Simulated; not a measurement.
# ScAl3: candidate structures, part 2 of 2

Aim: relax 2 candidate structures of ScAl3 by the same steps and rank them by energy.

DFT PBE, scalar-relativistic, plane waves, PAW.

### 7 Relaxing cell and atoms (candidate B)

input.yaml

```yaml
crystal:
  lattice:
    - [-2.012795, 2.012795, 4.423196]
    - [2.012795, -2.012795, 4.423196]
    - [2.012795, 2.012795, -4.423196]
  atoms:
    - { symbol: Sc, position: [0.0, 0.0, 0.0] }
    - { symbol: Al, position: [0.75, 0.25, 0.5] }
    - { symbol: Al, position: [0.25, 0.75, 0.5] }
    - { symbol: Al, position: [0.5, 0.5, 0.0] }
basis:
  ecutwfc: 420
kpoints:
  mp_grid: { grid: [16, 16, 16] }
hamiltonian:
  xc: pbe
scf:
  occupations: { method: gaussian, width: 0.1 }
output:
  forces: true
  stress: true
  eigenvalues: true
relax:
  adjacent_minimum: "off"
  f_tol: 0.01
  max_steps: 80
  cell: { stress_tol: 0.05 }
```

Run with:

```bash
$ dft run input.yaml --threads 1 --pin off --max-ram 2560MiB --backend cpu --events-out ev --progress --plain --runs-dir out
```

Log:

```text
Warning: RAYON_NUM_THREADS=1 ignored (pool sized by the plan → 1); use --threads N
Engine: dft, x86_64-unknown-linux-gnu
Pseudopotentials: kind: paw
Pseudopotential: Sc, paw, valence charge 11, recommended cutoff 420 eV (normal), Sc.paw
Pseudopotential: Al, paw, valence charge 3, recommended cutoff 420 eV (normal), Al.paw
Functional definition: PBE
  parameter kappa = 0.804
  parameter beta = 0.06672455060314922
  exchange = pbe_x(kappa = kappa, mu = beta*pi^2/3)
  correlation = pbe_c(beta = beta)
Crystal: 4 atoms, lattice volume = 71.680 Å³
Basis set: ecut = 420 eV, 1387 PW (Γ), exchange–correlation on 72×72×72 points (8 copies of the dense FFT grid, shifted against one another)
Bands: 14, of which v1, the nominal top of the filled ones, is band 10 counted from 1 (9 counted from 0)
Symmetry: 16 space group operations
Space group: I4/mmm (ITA 139), of the structure as read, at distance tolerance 4.2e-5 Å
k-points: 349 of 4096
Non-local potential: Sc, projectors of the file, l = 0: 3, l = 1: 2, l = 2: 3, l = 3: 1
Non-local potential: Al, projectors of the file, l = 0: 2, l = 1: 2, l = 2: 1
PAW form: soft (Blöchl's): semilocal exchange-correlation on the pseudo side does not see the compensation charge
PAW one-centre angular grid: Sc, 590 points (default); XC on 64 Gauss nodes
PAW one-centre angular grid: Al, 110 points (default); XC on 64 Gauss nodes
Initial density: superposition of atomic densities (neutral atoms: chi_scale 0, normalization atom), corrected by the library's trained network
Initial wavefunctions: pseudopotential atomic-orbital guess
Functional: x = pbe(κ = 0.804, μ = 0.2195149727645171), c = pbe(β = 0.06672455060314922)
SCF iter   1: F=—  HF=-3749.781867 eV  |F-HF|=—  |Δ(HF+E_count)|=         —  Δρ=3.19e-3  dr2=1.47e-2  ethr=1.77e-3  ⟨swp⟩=5.6  Hψ=29460  notcnv=0
preconditioner: auto → Kerker (q_TF=auto, 2.205 Å⁻¹)  [metal: Δε(μ)=0.012 eV  Ē_g=5.309 eV  σ=0.100 eV  W_gap=0.07  n_scr=10 (ndim 8)  ℏωp=15.2 eV  f_vac=0.000  D(μ)=2.02/eV (n_scr^D=14)]
SCF iter   2: F=—  HF=-3749.778548 eV  |F-HF|=—  |Δ(HF+E_count)|=   3.32e-3  Δρ=1.36e-3  dr2=2.45e-3  ethr=7.34e-5  ⟨swp⟩=1.4  Hψ=7840  notcnv=0
SCF iter   3: F=—  HF=-3749.778008 eV  |F-HF|=—  |Δ(HF+E_count)|=   5.40e-4  Δρ=5.92e-4  dr2=4.63e-4  ethr=1.22e-5  ⟨swp⟩=1.9  Hψ=5749  notcnv=0
SCF iter   4: F=—  HF=-3749.777889 eV  |F-HF|=—  |Δ(HF+E_count)|=   1.19e-4  Δρ=8.28e-5  dr2=7.99e-6  ethr=2.32e-6  ⟨swp⟩=2.1  Hψ=6428  notcnv=0
SCF iter   5: F=—  HF=-3749.777904 eV  |F-HF|=—  |Δ(HF+E_count)|=   1.51e-5  Δρ=2.15e-5  dr2=3.35e-7  ethr=4.00e-8  ⟨swp⟩=2.1  Hψ=6818  notcnv=0
SCF iter   6: F=-3749.777904 eV  HF=-3749.777904 eV  |F-HF|=5.68e-9  |Δ(HF+E_count)|=   3.36e-8  Δρ=3.00e-6  dr2=9.35e-9  ethr=5.00e-10  ⟨swp⟩=5.5  Hψ=21706  notcnv=0
SCF 1 converged in 6 iterations: F = -3749.777904 eV  dr2 = 9.35e-9
relax step   1: F+E_penalty+E_count = -3749.77790374 eV  Δ(F+E_penalty+E_count) = +0.000e0 eV  max|allowed force component| = 1.214e-17 eV/Å  Δτ_max = 0.0000 Å  P = -0.356 GPa  Ω = 71.680 Å³  (6 SCF iters, dr2 threshold 1.00e-7 eV, accepted)
Crystal: 4 atoms, lattice volume = 71.053 Å³
Basis set: ecut = 420 eV, 1371 PW (Γ), exchange–correlation on 72×72×72 points (8 copies of the dense FFT grid, shifted against one another)
Initial density: handed on by an earlier stage of this run
Initial wavefunctions: those handed on with the density
iter 1 solved again at ethr=7.19e-7 eV; its pass at ethr=3.10e-3 eV (dr2=1.44e-4 eV) is discarded
SCF iter   1: F=—  HF=-3749.778186 eV  |F-HF|=—  |Δ(HF+E_count)|=         —  Δρ=3.38e-4  dr2=1.67e-4  ethr=7.19e-7  ⟨swp⟩=2.0  Hψ=32889  notcnv=0
preconditioner: auto → Kerker (q_TF=auto, 2.209 Å⁻¹)  [metal: Δε(μ)=0.009 eV  Ē_g=5.298 eV  σ=0.100 eV  W_gap=0.05  n_scr=10 (ndim 8)  ℏωp=15.3 eV  f_vac=0.000  D(μ)=2.04/eV (n_scr^D=14)]
SCF iter   2: F=—  HF=-3749.778163 eV  |F-HF|=—  |Δ(HF+E_count)|=   2.25e-5  Δρ=1.67e-4  dr2=2.98e-5  ethr=7.19e-7  ⟨swp⟩=2.1  Hψ=5933  notcnv=0
SCF iter   3: F=—  HF=-3749.778150 eV  |F-HF|=—  |Δ(HF+E_count)|=   1.32e-5  Δρ=6.88e-5  dr2=5.44e-6  ethr=1.49e-7  ⟨swp⟩=1.6  Hψ=6132  notcnv=0
SCF iter   4: F=-3749.778148 eV  HF=-3749.778148 eV  |F-HF|=1.21e-7  |Δ(HF+E_count)|=   1.85e-6  Δρ=1.47e-5  dr2=1.82e-7  ethr=2.00e-9  ⟨swp⟩=2.8  Hψ=16973  notcnv=0
SCF 2 converged in 4 iterations: F = -3749.778148 eV  dr2 = 1.82e-7
relax step   2: F+E_penalty+E_count = -3749.77814794 eV  Δ(F+E_penalty+E_count) = -2.442e-4 eV  max|allowed force component| = 5.204e-18 eV/Å  Δτ_max = 0.0000 Å  P = +0.351 GPa  Ω = 71.053 Å³  energy of the carried Pulay correction = +1.932e-4 eV  (4 SCF iters, dr2 threshold 4.00e-7 eV, accepted)
Crystal: 4 atoms, lattice volume = 71.362 Å³
iter 1 solved again at ethr=1.91e-7 eV; its pass at ethr=3.10e-3 eV (dr2=3.81e-5 eV) is discarded
SCF iter   1: F=—  HF=-3749.778470 eV  |F-HF|=—  |Δ(HF+E_count)|=         —  Δρ=1.66e-4  dr2=4.21e-5  ethr=1.91e-7  ⟨swp⟩=2.0  Hψ=32380  notcnv=0
preconditioner: auto → Kerker (q_TF=auto, 2.207 Å⁻¹)  [metal: Δε(μ)=0.015 eV  Ē_g=5.290 eV  σ=0.100 eV  W_gap=0.09  n_scr=10 (ndim 8)  ℏωp=15.2 eV  f_vac=0.000  D(μ)=2.05/eV (n_scr^D=14)]
SCF iter   2: F=—  HF=-3749.778477 eV  |F-HF|=—  |Δ(HF+E_count)|=   7.11e-6  Δρ=7.70e-5  dr2=6.54e-6  ethr=1.91e-7  ⟨swp⟩=2.2  Hψ=6025  notcnv=0
SCF iter   3: F=—  HF=-3749.778474 eV  |F-HF|=—  |Δ(HF+E_count)|=   3.07e-6  Δρ=3.25e-5  dr2=1.25e-6  ethr=3.27e-8  ⟨swp⟩=1.8  Hψ=6420  notcnv=0
SCF iter   4: F=-3749.778473 eV  HF=-3749.778473 eV  |F-HF|=3.18e-8  |Δ(HF+E_count)|=   4.35e-7  Δρ=7.72e-6  dr2=4.92e-8  ethr=2.00e-9  ⟨swp⟩=4.8  Hψ=19724  notcnv=0
SCF 3 converged in 4 iterations: F = -3749.778473 eV  dr2 = 4.92e-8
relax step   3: F+E_penalty+E_count = -3749.77847320 eV  Δ(F+E_penalty+E_count) = -3.253e-4 eV  max|allowed force component| = 1.431e-17 eV/Å  Δτ_max = 0.0000 Å  P = -0.003 GPa  Ω = 71.362 Å³  energy of the carried Pulay correction = +9.759e-5 eV  (4 SCF iters, dr2 threshold 4.00e-7 eV, accepted)
Initial wavefunctions: pseudopotential atomic-orbital guess (no wavefunctions were taken with the density)
iter 1 solved again at ethr=1.08e-8 eV; its pass at ethr=3.10e-3 eV (dr2=2.16e-6 eV) is discarded
SCF iter   1: F=—  HF=-3749.778357 eV  |F-HF|=—  |Δ(HF+E_count)|=         —  Δρ=9.37e-6  dr2=5.11e-8  ethr=1.08e-8  ⟨swp⟩=3.0  Hψ=42397  notcnv=0
preconditioner: auto → Kerker (q_TF=auto, 2.207 Å⁻¹)  [metal: Δε(μ)=0.015 eV  Ē_g=5.288 eV  σ=0.100 eV  W_gap=0.08  n_scr=10 (ndim 8)  ℏωp=15.2 eV  f_vac=0.000  D(μ)=2.05/eV (n_scr^D=14)]
SCF iter   2: F=—  HF=-3749.778374 eV  |F-HF|=—  |Δ(HF+E_count)|=   1.80e-5  Δρ=4.82e-6  dr2=1.35e-8  ethr=2.55e-10  ⟨swp⟩=2.6  Hψ=7935  notcnv=0
SCF iter   3: F=—  HF=-3749.778374 eV  |F-HF|=—  |Δ(HF+E_count)|=   1.23e-9  Δρ=1.68e-6  dr2=2.08e-9  ethr=6.73e-11  ⟨swp⟩=1.0  Hψ=4886  notcnv=0
SCF iter   4: F=-3749.778374 eV  HF=-3749.778374 eV  |F-HF|=7.28e-12  |Δ(HF+E_count)|=  6.74e-10  Δρ=2.22e-7  dr2=1.75e-11  ethr=1.00e-12  ⟨swp⟩=3.1  Hψ=20330  notcnv=0
SCF 4 converged in 4 iterations: F = -3749.778374 eV  dr2 = 1.75e-11
relax step   4: F+E_penalty+E_count = -3749.77837449 eV  Δ(F+E_penalty+E_count) = +9.871e-5 eV  max|allowed force component| = 1.084e-17 eV/Å  Δτ_max = 0.0000 Å  P = -0.004 GPa  Ω = 71.362 Å³  stress off target by 8.86e-3 GPa  SCF on the basis re-selected at this cell (its energy is not comparable with the rows above)  (4 SCF iters)
basis re-selected at this cell: Δ(F+E_penalty+E_count) = +9.871e-5 eV, ΔP = -0.001 GPa vs the last step (what re-selecting the basis moved, of the pressure what is left beyond the Pulay correction that the steps carried, after the strain that the cell walked since its last selection, with what the two solves' SCF thresholds leave and, on support functions, any second-order correction that the steps lacked; it is no measure of the basis error at this ecutwfc). This SCF's stress stands 8.86e-3 GPa from its target on what of the cell is left free (relax.cell.stress_tol is 5.00e-2 GPa) and its largest allowed force component is 1.08e-17 eV/Å (relax.f_tol is 1.00e-2 eV/Å): within both
SCF converged after 4 iterations
Free energy (F): -3749.778374 eV
Harris-Foulkes:  -3749.778374 eV  (|F-HF|=7.28e-12)
Internal energy: -3749.768104 eV  (E = F + TS)
E sigma→0 (E₀):  -3749.773239 eV
Entropy (-TS):   -0.010270 eV (-2.568 meV/atom)
Fermi energy:    8.393251 eV
--- Per-component energies (eV) ---
  E_band       = -135.381876
  E_kinetic    = 330.372449
  E_local      = -1020.304113  (includes V_loc(G=0)·N_el)
  E_nonlocal   = 114.504915
  E_hartree    = 392.284394
  E_xc         = -224.028687
  E_vxc        = -216.721479  (∫ρ·V_xc dr)
  E_paw        = -2358.062594  (= ΣΔE_a)
  E_vpaw       = -127.802485  (= ΣTr[D̂ρ^β])
  E_aug_tail   = 0.000004  (compensation charges beyond the density's cutoff)
  E_ewald      = -984.534472
  E_smearing   = -0.010270  (= −TS)
  E_closure    = 0.000000  (closes the sum)
  Σ components = -3749.778374   (vs F -3749.778374, Δ=0.00e0)
--- Forces (eV/Å), atoms counted from 1 ---
  atom   1  Sc     0.00000000     0.00000000     0.00000000
  atom   2  Al     0.00000000     0.00000000     0.00000000
  atom   3  Al    -0.00000000     0.00000000     0.00000000
  atom   4  Al    -0.00000000     0.00000000    -0.00000000
  max |Σ_I F_I| component: 1.91e-17 eV/Å
--- Stress (GPa, compression-positive) ---
       -0.002025       0.000000      -0.000000
        0.000000      -0.002025      -0.000000
        0.000000       0.000000      -0.008863
  P = ⅓ Tr σ = -0.0043 GPa (-0.043 kbar)
--- Band table (eV; the first three rows and the last of 349) ---
  k-point 0: bands = ["-40.4747", "-19.1671", "-19.1492", "-19.1492", "-1.0080", "5.8722", "6.1719", "7.3915", "7.3915", "7.5163", "9.8392", "9.9802", "9.9802", "10.1275"]
  k-point 1: bands = ["-40.4746", "-19.1669", "-19.1506", "-19.1503", "-0.9337", "5.9330", "6.1159", "7.0599", "7.3849", "7.3885", "9.2797", "10.1590", "10.2617", "10.5811"]
  k-point 2: bands = ["-40.4743", "-19.1664", "-19.1543", "-19.1535", "-0.7123", "5.9607", "6.0990", "6.4148", "7.0993", "7.3826", "8.4117", "10.5731", "10.8107", "10.8573"]
  k-point 348: bands = ["-40.4746", "-19.1724", "-19.1498", "-19.1498", "0.5208", "1.3986", "6.6330", "7.4216", "7.4216", "8.6219", "9.8843", "9.8843", "10.3069", "11.9599"]
--- Relaxed structure (3 steps of the walk, 3 accepted, 1 SCFs on fresh bases) ---
  F+E_penalty+E_count = -3749.77837449 eV   max|allowed force component| = 1.084e-17 eV/Å   (the final SCF, on the basis selected at the relaxed cell)
  cell:  # Å, volume = 71.3618 Å³
    - [-2.011532611769339, 2.011532611769339, 4.4091141927261015]
    - [2.011532611769339, -2.011532611769339, 4.4091141927261015]
    - [2.011532611769339, 2.011532611769339, -4.4091141927261015]
  atoms:
    - { symbol: Sc, position: [1.0457176578733189e-34, 7.878295544846541e-34, 1.0692890367347687e-33] }
    - { symbol: Al, position: [0.7499999999999999, 0.25000000000000006, 0.49999999999999994] }
    - { symbol: Al, position: [0.25000000000000006, 0.7499999999999999, 0.49999999999999994] }
    - { symbol: Al, position: [0.5, 0.5, -9.342489426803207e-34] }
```

Run time: 45 s. Hardware: 1 thread of Intel Xeon 6975P-C (Granite Rapids), shared host; peak memory 0.66 GiB.

Step by step:

| step | energy from step 1 (eV/cell) | largest force component (eV/Å) | pressure (GPa) | volume (Å³) |
| --- | --- | --- | --- | --- |
| 1 | 0.0000 | 0.0000 | -0.36 | 71.68 |
| 2 | -0.0002 | 0.0000 | 0.35 | 71.05 |
| 3 | -0.0006 | 0.0000 | 0.00 | 71.36 |
| 4 | -0.0005 | 0.0000 | 0.00 | 71.36 |

Step 1 is the start. Step 4 repeats the geometry before it on a plane-wave basis chosen anew for that cell, so its energy need not be comparable with the rows above.

Lengths and angles in the start's conventional setting:

|  | before | after | change |
| --- | --- | --- | --- |
| a (Å) | 4.026 | 4.023 | -0.1 % |
| b (Å) | 4.026 | 4.023 | -0.1 % |
| c (Å) | 8.846 | 8.818 | -0.3 % |
| volume (Å³/atom) | 17.92 | 17.84 | -0.4 % |
| shortest distance (Å) | 2.847 | 2.845 | -0.1 % |
| space group (0.01 Å) | I4/mmm | I4/mmm | same |

Forces and stress were held to the start's 16 operations: a distortion of lower symmetry was not tested.

### 8 Changing settings: mp_grid.grid [8, 8, 8], hubbard.sites [{species: Sc, l: d, u_eff: 6.0}], hubbard.double_counting fll

input.yaml

```yaml
crystal:
  lattice:
    - [-2.0115326118, 2.0115326118, 4.4091141927]
    - [2.0115326118, -2.0115326118, 4.4091141927]
    - [2.0115326118, 2.0115326118, -4.4091141927]
  atoms:
    - { symbol: Sc, position: [0.0, 0.0, 0.0] }
    - { symbol: Al, position: [0.75, 0.25, 0.5] }
    - { symbol: Al, position: [0.25, 0.75, 0.5] }
    - { symbol: Al, position: [0.5, 0.5, 0.0] }
basis:
  ecutwfc: 420
kpoints:
  mp_grid: { grid: [8, 8, 8] }
hamiltonian:
  xc: pbe
  hubbard: { sites: [{ species: Sc, l: d, u_eff: 6.0 }], double_counting: fll }
scf:
  occupations: { method: gaussian, width: 0.1 }
output:
  forces: true
  eigenvalues: true
  stress: true
```

Run with:

```bash
$ dft run input.yaml --threads 1 --pin off --max-ram 2560MiB --backend cpu --events-out ev --progress --plain --runs-dir out
```

Log (excerpt; [...] marks lines left out):

```text
Warning: RAYON_NUM_THREADS=1 ignored (pool sized by the plan → 1); use --threads N
Sc: projections on atomic orbitals take those of the free atom [Ne] 3s2 3p6 3d1 4s2, of charge +0.00 (hamiltonian.pseudopotentials.projection_atoms); the dataset's partial waves leave at most 3.7e-7 of an orbital's norm unspanned inside its sphere
Al: projections on atomic orbitals take those of the free atom [Ne] 3s2 3p1, of charge +0.00 (hamiltonian.pseudopotentials.projection_atoms); the dataset's partial waves leave at most 3.3e-8 of an orbital's norm unspanned inside its sphere
[...]
[... 4 set-up lines as earlier in the session ...]
[...]
Crystal: 4 atoms, lattice volume = 71.362 Å³
[...]
SCF converged after 8 iterations
Free energy (F): -3745.132039 eV
[...]
E sigma→0 (E₀):  -3745.127165 eV
Entropy (-TS):   -0.009748 eV (-2.437 meV/atom)
Fermi energy:    8.932121 eV
[...]
--- Forces (eV/Å), atoms counted from 1 ---
  atom   1  Sc    -0.00000000     0.00000000    -0.00000000
  atom   2  Al     0.00000000    -0.00000000     0.00000000
  atom   3  Al     0.00000000     0.00000000     0.00000000
  atom   4  Al    -0.00000000     0.00000000     0.00000000
[...]
--- Stress (GPa, compression-positive) ---
        5.516359       0.000000       0.000000
        0.000000       5.516359      -0.000000
        0.000000       0.000000       4.466362
  P = ⅓ Tr σ = 5.1664 GPa (51.664 kbar)
--- Band table (eV; the first three rows and the last of 59) ---
  k-point 0: bands = ["-42.1669", "-20.7811", "-20.7386", "-20.7386", "-0.9022", "6.2918", "6.5730", "7.9174", "7.9174", "8.4877", "9.9725", "9.9725", "10.0189", "10.6303"]
[...]
Occupation matrices written to <dir>
```

Wall time 6 s (1 thread of Intel Xeon 6975P-C (Granite Rapids), shared host); peak memory 0.44 GiB.

```tsv
run	ending	energy change	pressure (GPa)	gap (eV)	force (eV/Å)	cycles	time
step 7	converged	0	0.0	0.00	0.00	-	45 s
variant	converged	+1.16 eV/atom (U changed: no physical gain or loss)	5.2	0.00	0.00	8	6 s
```

Changing the k-point mesh and Hubbard U moves the energy by +1.16 eV/atom, and the pressure goes from 0.0 to 5.2 GPa. The U term adds an energy of its own, so the shift says nothing about which run is better.

### 9 What came out

What follows sums up all 2 parts.

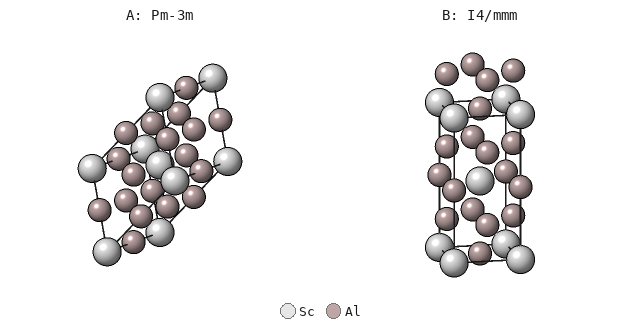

The relaxed structures, one cell each, at one scale.

Formation energies count from the elements, computed with the same settings in runs not shown here.

```
candidate                                                              start  space group at the end  atoms  volume (Å³/atom)  energy above the lowest (meV/atom)  gap on the mesh (eV)  formation energy (eV/atom)
        A   structure listed in a database for this formula (Pm-3m, No. 221)                   Pm-3m      4             17.30                                 0.0                  0.00                      -0.453
        B  structure listed in a database for this formula (I4/mmm, No. 139)                  I4/mmm      4             17.84                                90.3                  0.00                      -0.363
```

What this shows: The lowest is A, in Pm-3m; B follows 90 meV/atom higher. The ranking holds among these candidates alone. With -0.45 eV/atom the lowest lies under the elements, which doesn't yet make it stable against other compounds of them.
